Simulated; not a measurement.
# Preparing Li5SbO5 (C2/m) as a host crystal, part 2 of 3

Aim: the runs on the perfect crystal Li5SbO5 (C2/m) that a defect calculation needs first.

Plane-wave PAW DFT, PBEsol; single point of the host's primitive cell on a dense mesh; PAW set soft_1 (the session's first sound run).

So far: Set-up; Primitive cell on a dense mesh; Self-consistent run.

### 4. Defect free supercell relaxed from its symmetric sites

This cell, the one that will hold the defects, is built from the relaxed host. Its coarser k-points can move the atoms a little, so it is relaxed from the symmetric sites, as the reference for the test of stability.

This step: plane-wave PAW DFT, PBEsol; relaxation of the defect-free supercell from its symmetric sites; PAW set soft_1.

Contents of pristine.symmetric/input.yaml:

```yaml
crystal:
  lattice:
    - [-1.8804449259, 4.0280636289, 5.4856215692]
    - [7.7894383554, 0.0, 5.4812956039]
    - [9.6698832812, 4.0280636289, -0.0043259653]
  atoms:
    - { symbol: Li, position: [0.1843969583, 0.4727063257, 0.3156030417] }
    - { symbol: Li, position: [0.1843969583, 0.4727063257, 0.8156030417] }
    - { symbol: Li, position: [0.6843969583, 0.9727063257, 0.3156030417] }
    - { symbol: Li, position: [0.6843969583, 0.9727063257, 0.8156030417] }
    - { symbol: Li, position: [0.25, 0.25, 0.25] }
    - { symbol: Li, position: [0.25, 0.25, 0.75] }
    - { symbol: Li, position: [0.75, 0.75, 0.25] }
    - { symbol: Li, position: [0.75, 0.75, 0.75] }
    - { symbol: Li, position: [0.0857346502, 0.7743072584, 0.4142653498] }
    - { symbol: Li, position: [0.0857346502, 0.7743072584, 0.9142653498] }
    - { symbol: Li, position: [0.5857346502, 0.2743072584, 0.4142653498] }
    - { symbol: Li, position: [0.5857346502, 0.2743072584, 0.9142653498] }
    - { symbol: Li, position: [0.4142653498, 0.7256927416, 0.0857346502] }
    - { symbol: Li, position: [0.4142653498, 0.7256927416, 0.5857346502] }
    - { symbol: Li, position: [0.9142653498, 0.2256927416, 0.0857346502] }
    - { symbol: Li, position: [0.9142653498, 0.2256927416, 0.5857346502] }
    - { symbol: Li, position: [0.3156030417, 0.0272936743, 0.1843969583] }
    - { symbol: Li, position: [0.3156030417, 0.0272936743, 0.6843969583] }
    - { symbol: Li, position: [0.8156030417, 0.5272936743, 0.1843969583] }
    - { symbol: Li, position: [0.8156030417, 0.5272936743, 0.6843969583] }
    - { symbol: Sb, position: [0.0, 0.0, 0.0] }
    - { symbol: Sb, position: [0.0, 0.0, 0.5] }
    - { symbol: Sb, position: [0.5, 0.5, 0.0] }
    - { symbol: Sb, position: [0.5, 0.5, 0.5] }
    - { symbol: O, position: [0.340382556, 0.4854338299, 0.159617444] }
    - { symbol: O, position: [0.340382556, 0.4854338299, 0.659617444] }
    - { symbol: O, position: [0.840382556, 0.9854338299, 0.159617444] }
    - { symbol: O, position: [0.840382556, 0.9854338299, 0.659617444] }
    - { symbol: O, position: [0.25, 0.75, 0.25] }
    - { symbol: O, position: [0.25, 0.75, 0.75] }
    - { symbol: O, position: [0.75, 0.25, 0.25] }
    - { symbol: O, position: [0.75, 0.25, 0.75] }
    - { symbol: O, position: [0.4196862468, 0.2617777538, 0.0803137532] }
    - { symbol: O, position: [0.4196862468, 0.2617777538, 0.5803137532] }
    - { symbol: O, position: [0.9196862468, 0.7617777538, 0.0803137532] }
    - { symbol: O, position: [0.9196862468, 0.7617777538, 0.5803137532] }
    - { symbol: O, position: [0.0803137532, 0.2382222462, 0.4196862468] }
    - { symbol: O, position: [0.0803137532, 0.2382222462, 0.9196862468] }
    - { symbol: O, position: [0.5803137532, 0.7382222462, 0.4196862468] }
    - { symbol: O, position: [0.5803137532, 0.7382222462, 0.9196862468] }
    - { symbol: O, position: [0.159617444, 0.0145661701, 0.340382556] }
    - { symbol: O, position: [0.159617444, 0.0145661701, 0.840382556] }
    - { symbol: O, position: [0.659617444, 0.5145661701, 0.340382556] }
    - { symbol: O, position: [0.659617444, 0.5145661701, 0.840382556] }
basis:
  ecutwfc: 420
  xc_grid: 2
hamiltonian:
  xc: pbesol
  pseudopotentials: { kind: paw, paw: { folder: soft_1 }, xc_functional: pbe }
kpoints:
  mp_grid: { grid: [1, 1, 1], shift: [0.25, 0.25, 0.25] }
scf:
  occupations: { method: fermi_dirac, width: 0.01 }
  max_iter: 80
output:
  forces: true
relax:
  f_tol: 0.01
  max_steps: 60
  escape_saddle: false
checkpoint:
  write: "../pristine.symmetric.run"
  compress: false
  write_wavefunctions: false
  write_every: 100000
```

Command:

```sh
dft run input.yaml --threads 4 --pin off --max-ram 15073MiB --backend cpu --events-out ev --progress --plain --runs-dir out
```

Numbers of over 12 decimals in the logs are rounded to 6 here.

Output:

```text
[... repeated set-up lines and file paths are left out, and long positions are rounded to six places ...]
[...]
Crystal: 44 atoms, lattice volume = 427.274 Å³
Basis set: ecut = 420 eV, 8367 PW (Γ), exchange–correlation on 96×128×144 points (8 copies of the dense FFT grid, shifted against one another)
Bands: 164, of which v1, the nominal top of the filled ones, is band 120 counted from 1 (119 counted from 0)
Symmetry: 8 space group operations
k-points: 1
[...]
SCF iter   1: F=—  HF=-40948.537989 eV  |F-HF|=—  |Δ(HF+E_count)|=         —  Δρ=7.00e-2  dr2=2.31e1  ethr=3.10e-3  ⟨swp⟩=6.0  Hψ=707  notcnv=0  defer=17
[...]
SCF iter   8: F=-40942.786305 eV  HF=-40942.786305 eV  |F-HF|=1.31e-8  |Δ(HF+E_count)|=   8.64e-6  Δρ=1.09e-5  dr2=4.36e-7  ethr=1.04e-9  ⟨swp⟩=4.0  Hψ=488  notcnv=0
SCF 1 converged in 8 iterations: F = -40942.786305 eV  dr2 = 4.36e-7
[...]
relax step   1: F+E_penalty+E_count = -40942.78630509 eV  Δ(F+E_penalty+E_count) = +0.000e0 eV  max|allowed force component| = 3.114e-2 eV/Å  Δτ_max = 0.0000 Å  (8 SCF iters, dr2 threshold 2.50e-6 eV, accepted)
[... the SCF cycles and remarks between the steps are left out from here to the last step ...]
relax step   2: F+E_penalty+E_count = -40942.78714521 eV  Δ(F+E_penalty+E_count) = -8.401e-4 eV  max|allowed force component| = 2.307e-2 eV/Å  Δτ_max = 0.0028 Å  (5 SCF iters, accepted)
SCF iter   1: F=—  HF=-40942.787946 eV  |F-HF|=—  |Δ(HF+E_count)|=         —  Δρ=5.88e-4  dr2=1.25e-3  ethr=4.22e-6  ⟨swp⟩=5.0  Hψ=308  notcnv=0  defer=36
[...]
SCF iter   6: F=-40942.788061 eV  HF=-40942.788061 eV  |F-HF|=3.56e-8  |Δ(HF+E_count)|=   7.09e-8  Δρ=5.13e-6  dr2=7.76e-8  ethr=4.17e-11  ⟨swp⟩=3.0  Hψ=562  notcnv=0
SCF 3 converged in 6 iterations: F = -40942.788061 eV  dr2 = 7.76e-8
relax step   3: F+E_penalty+E_count = -40942.78806118 eV  Δ(F+E_penalty+E_count) = -9.160e-4 eV  max|allowed force component| = 6.143e-3 eV/Å  Δτ_max = 0.0081 Å  (6 SCF iters, accepted)
SCF converged after 6 iterations
Free energy (F): -40942.788061 eV
[...]
Internal energy: -40942.788061 eV  (E = F + TS)
E sigma→0 (E₀):  -40942.788061 eV
Fermi energy:    6.822153 eV
[...]
--- Forces (eV/Å), atoms counted from 1 ---
  atom   1  Li     0.00195109     0.00047752    -0.00076613
  atom   2  Li     0.00195109     0.00047752    -0.00076613
  atom   3  Li     0.00195109     0.00047752    -0.00076613
  atom   4  Li     0.00195109     0.00047752    -0.00076613
  atom   5  Li     0.00000000    -0.00000000     0.00000000
  atom   6  Li     0.00000000     0.00000000     0.00000000
  atom   7  Li     0.00000000     0.00000000     0.00000000
  atom   8  Li    -0.00000000     0.00000000     0.00000000
  atom   9  Li    -0.00108462    -0.00006048    -0.00042963
  atom  10  Li    -0.00108462    -0.00006048    -0.00042963
  atom  11  Li    -0.00108462    -0.00006048    -0.00042963
  atom  12  Li    -0.00108462    -0.00006048    -0.00042963
  atom  13  Li     0.00108462     0.00006048     0.00042963
  atom  14  Li     0.00108462     0.00006048     0.00042963
  atom  15  Li     0.00108462     0.00006048     0.00042963
  atom  16  Li     0.00108462     0.00006048     0.00042963
  atom  17  Li    -0.00195109    -0.00047752     0.00076613
  atom  18  Li    -0.00195109    -0.00047752     0.00076613
  atom  19  Li    -0.00195109    -0.00047752     0.00076613
  atom  20  Li    -0.00195109    -0.00047752     0.00076613
  atom  21  Sb     0.00000000     0.00000000     0.00000000
  atom  22  Sb     0.00000000     0.00000000     0.00000000
  atom  23  Sb     0.00000000    -0.00000000     0.00000000
  atom  24  Sb     0.00000000     0.00000000     0.00000000
  atom  25  O      0.00441023    -0.00157609     0.00283348
  atom  26  O      0.00441023    -0.00157609     0.00283348
  atom  27  O      0.00441023    -0.00157609     0.00283348
  atom  28  O      0.00441023    -0.00157609     0.00283348
  atom  29  O      0.00000000     0.00000000     0.00000000
  atom  30  O     -0.00000000     0.00000000    -0.00000000
  atom  31  O      0.00000000     0.00000000     0.00000000
  atom  32  O      0.00000000     0.00000000     0.00000000
  atom  33  O      0.00029087    -0.00095854     0.00614314
  atom  34  O      0.00029087    -0.00095854     0.00614314
  atom  35  O      0.00029087    -0.00095854     0.00614314
  atom  36  O      0.00029087    -0.00095854     0.00614314
  atom  37  O     -0.00029087     0.00095854    -0.00614314
  atom  38  O     -0.00029087     0.00095854    -0.00614314
  atom  39  O     -0.00029087     0.00095854    -0.00614314
  atom  40  O     -0.00029087     0.00095854    -0.00614314
  atom  41  O     -0.00441023     0.00157609    -0.00283348
  atom  42  O     -0.00441023     0.00157609    -0.00283348
  atom  43  O     -0.00441023     0.00157609    -0.00283348
  atom  44  O     -0.00441023     0.00157609    -0.00283348
  max |Σ_I F_I| component: 8.67e-19 eV/Å
--- Relaxed structure (3 steps of the walk, 3 accepted, 0 SCFs on fresh bases) ---
  F+E_penalty+E_count = -40942.78806118 eV   max|allowed force component| = 6.143e-3 eV/Å
  atoms:
    - { symbol: Li, position: [0.184807, 0.471750, 0.315389] }
    - { symbol: Li, position: [0.184807, 0.471750, 0.815389] }
    - { symbol: Li, position: [0.684807, 0.971750, 0.315389] }
    - { symbol: Li, position: [0.684807, 0.971750, 0.815389] }
    - { symbol: Li, position: [0.25, 0.25, 0.250000] }
    - { symbol: Li, position: [0.250000, 0.250000, 0.750000] }
    - { symbol: Li, position: [0.75, 0.750000, 0.250000] }
    - { symbol: Li, position: [0.750000, 0.750000, 0.75] }
    - { symbol: Li, position: [0.086131, 0.774455, 0.414162] }
    - { symbol: Li, position: [0.086131, 0.774455, 0.914162] }
    - { symbol: Li, position: [0.586131, 0.274455, 0.414162] }
    - { symbol: Li, position: [0.586131, 0.274455, 0.914162] }
    - { symbol: Li, position: [0.413869, 0.725545, 0.085838] }
    - { symbol: Li, position: [0.413869, 0.725545, 0.585838] }
    - { symbol: Li, position: [0.913869, 0.225545, 0.085838] }
    - { symbol: Li, position: [0.913869, 0.225545, 0.585838] }
    - { symbol: Li, position: [0.315193, 0.028250, 0.184611] }
    - { symbol: Li, position: [0.315193, 0.028250, 0.684611] }
    - { symbol: Li, position: [0.815193, 0.528250, 0.184611] }
    - { symbol: Li, position: [0.815193, 0.528250, 0.684611] }
    - { symbol: Sb, position: [0, 0, 0] }
    - { symbol: Sb, position: [2.200930410145574e-17, 4.103705222857634e-17, 0.500000] }
    - { symbol: Sb, position: [0.5, 0.500000, -5.551115123125783e-17] }
    - { symbol: Sb, position: [0.5, 0.5, 0.500000] }
    - { symbol: O, position: [0.340240, 0.485598, 0.159390] }
    - { symbol: O, position: [0.340240, 0.485598, 0.659390] }
    - { symbol: O, position: [0.840240, 0.985598, 0.159390] }
    - { symbol: O, position: [0.840240, 0.985598, 0.659390] }
    - { symbol: O, position: [0.250000, 0.750000, 0.250000] }
    - { symbol: O, position: [0.25, 0.750000, 0.75] }
    - { symbol: O, position: [0.750000, 0.25, 0.25] }
    - { symbol: O, position: [0.750000, 0.250000, 0.750000] }
    - { symbol: O, position: [0.419755, 0.261868, 0.079913] }
    - { symbol: O, position: [0.419755, 0.261868, 0.579913] }
    - { symbol: O, position: [0.919755, 0.761868, 0.079913] }
    - { symbol: O, position: [0.919755, 0.761868, 0.579913] }
    - { symbol: O, position: [0.080245, 0.238132, 0.420087] }
    - { symbol: O, position: [0.080245, 0.238132, 0.920087] }
    - { symbol: O, position: [0.580245, 0.738132, 0.420087] }
    - { symbol: O, position: [0.580245, 0.738132, 0.920087] }
    - { symbol: O, position: [0.159760, 0.014402, 0.340610] }
    - { symbol: O, position: [0.159760, 0.014402, 0.840610] }
    - { symbol: O, position: [0.659760, 0.514402, 0.340610] }
    - { symbol: O, position: [0.659760, 0.514402, 0.840610] }
```

The job ended after 4.5 s (4 threads of Arm Neoverse V2, shared host; peak memory 0.78 GiB; 16 s of CPU time).

Step by step:

```tsv
step	energy less that of the first step (eV)	largest force component (eV/Å)
1	0.0000	0.0311
2	-0.0008	0.0231
3	-0.0018	0.0061
```

Forces are held to the 8 operations that the run works with; a distortion that breaks them can't arise in this run.

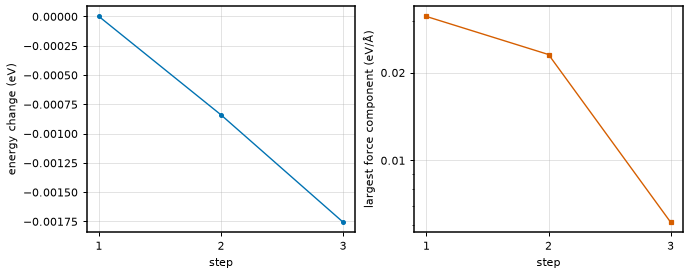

Energy and largest force along the relaxation.

The atoms that moved most (Å):

```tsv
atom	dx	dy	dz	length
Li4	-0.010	0.001	-0.003	0.011
Li2	-0.010	0.001	-0.003	0.011
Li3	-0.010	0.001	-0.003	0.011
Li17	0.010	-0.001	0.003	0.011
Li19	0.010	-0.001	0.003	0.011
Li18	0.010	-0.001	0.003	0.011
Li1	-0.010	0.001	-0.003	0.011
Li20	0.010	-0.001	0.003	0.011
```

(Part 2 of 3 ends here.)

[Logs are printed without paths, hosts, clocks, repeated set-up lines and the standing remarks that a program may print on its own settings, such as how far it seeks lower states.]

[Hosts, paths, dates, database ids (printed as entryN), source tags and the programs' standing remarks are cut or masked in the printed files.]

[Runs of the host that timed out are not shown.]

[For some hosts the program warned that the k-mesh of the response run may be too coarse for force constants and the static dielectric constant; such warnings are not always shown.]
